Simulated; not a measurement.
# Ge seen along its three axes

Ge in the tetragonal space group I4₁/amd; a = 5.126 Å and c = 2.793 Å. This is the relaxed structure, by PBEsol.

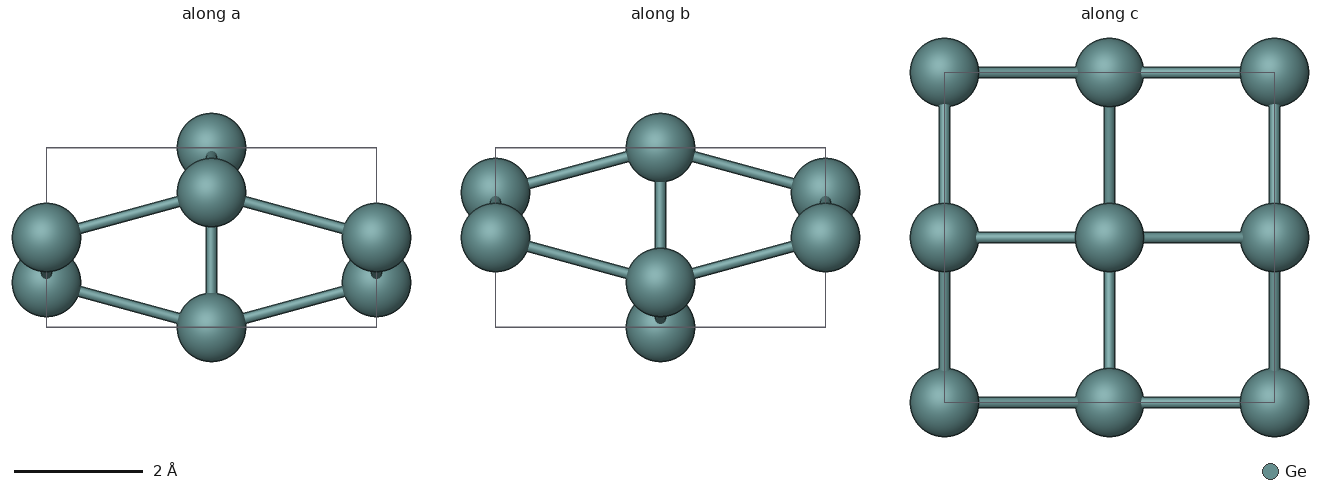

Down c the outline of the cell is a square, 5.13 Å on a side. The other two views show the cell's height c = 2.79 Å.

Atoms that lie behind one another merge in such a view: the 10 balls drawn show at 7 places down a, 7 places down b and 9 places down c.

Ge normally takes another structure (Fd3̄m).

The underlying crystal structure is not the ambient form of Ge, or its cell was measured under non-ambient conditions.

Cost of the run (cell relaxation, PBEsol, Ge, 2 atoms, k-mesh 16×16×16, cutoff 420 eV): 7.6 s of wall time on 4 threads of Arm Neoverse V2, shared host.
